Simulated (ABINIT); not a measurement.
SnSe2 (P-3m1), treated twice.

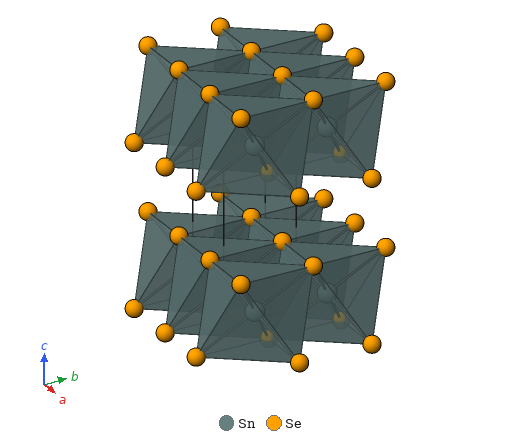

The structure (tin teal, selenium orange). 2×1×1 cells are drawn. Some periodic images of atoms are drawn too.

Symmetry: P-3m1, No. 164, trigonal system. Conventional cell: a = 3.811 Å, b = 3.811 Å, c = 6.136 Å, α = 90.00°, β = 90.00°, γ = 120.00°. Nearest to Sn lie 6 Se at 2.68 Å. Se has 3 Sn at 2.68 Å nearest. Farther neighbours and most contacts between anions are not listed.

```xyz
3
Lattice="3.8110 0.0000 0.0000 -1.9055 3.3004 0.0000 0.0000 0.0000 6.1360" Properties=species:S:1:pos:R:3 pbc="T T T"
Sn    0.0000    0.0000    0.0000
Se    0.0000    2.2003    1.5279
Se    1.9055    1.1001    4.6081
```

The cell and positions come from the Crystallography Open Database and are kept as given unless a step says otherwise.

The first (ABINIT, G0W0 on PBE, norm-conserving files, 3×3×2 mesh, 237 bands, screening to 163.3 eV, Godby-Needs plasmon pole) moved the gap on the mesh from 1.10 eV to 1.70 eV.

**Question.** What gap does the second give (ABINIT, evGW on PBE, norm-conserving files, 3×3×2 mesh, 237 bands, screening to 163.3 eV, Godby-Needs plasmon pole, carried to self-consistency)?

1.88 eV, that is +0.18 eV from the first. Updating W too weakens the screening and widens the gap further.

A denser mesh or path gives a starting gap of 0.72 eV: the GW mesh misses a band edge, so its gaps are not the fundamental one.

The 3×3×2 mesh is coarse for this cell, which bears on the long-range parts of exchange and screening.

Wall times in the study that this comes from, which may hold more runs than are used here (ABINIT, PBE, SnSe2, 3 atoms, cutoff 48 Ha), all on 8 MPI ranks of Intel Xeon Platinum 8259CL at 2.50GHz (Skylake/Cascade Lake), shared host:

| run | k-mesh | bands | screening cutoff | frequencies | runs | wall time |
| --- | --- | --- | --- | --- | --- | --- |
| SCF | 6×6×4 | – | – | – | 1 | 79 s |
| states at fixed density | 3×3×2 | 259 | – | – | 1 | 2.8 min |
| screening | 3×3×2 | 237 | 6 Ha | plasmon pole | 1 | 92 s |
| G0W0 self-energy | 3×3×2 | 237 | 6 Ha | plasmon pole | 1 | 13 s |
| screening, one cycle | 3×3×2 | 237 | 6 Ha | plasmon pole | 4 | 33 to 91 s each |
| evGW self-energy, one cycle | 3×3×2 | 237 | 6 Ha | plasmon pole | 2 | 2.3 min each |

Each time is that of one step. Some steps read the files of earlier runs, which need not all be listed here.

[Paths, hosts, dates, memory and timing lines, banners, echoed tables and standing remarks are left out of the program output.]

[Logs are printed without paths, hosts, clocks, repeated set-up lines and the standing remarks that a program may print on its own settings, such as how far it seeks lower states.]

[Runs of the session that timed out or met a known fault of the program may be left out.]

[Hosts, paths, dates, database ids (printed as entryN), source tags and the programs' standing remarks are cut or masked in the printed files.]

[G0W0 gaps are taken among the corrected bands and points alone; a level outside them can change the order at an edge.]

[Where the unnamed code stands beside ABINIT at settings called matched, ABINIT's density can come from a denser mesh and the files from another edition; pairs whose starting gaps differed by over 0.03 eV were left out, so agreement reads better than it is.]
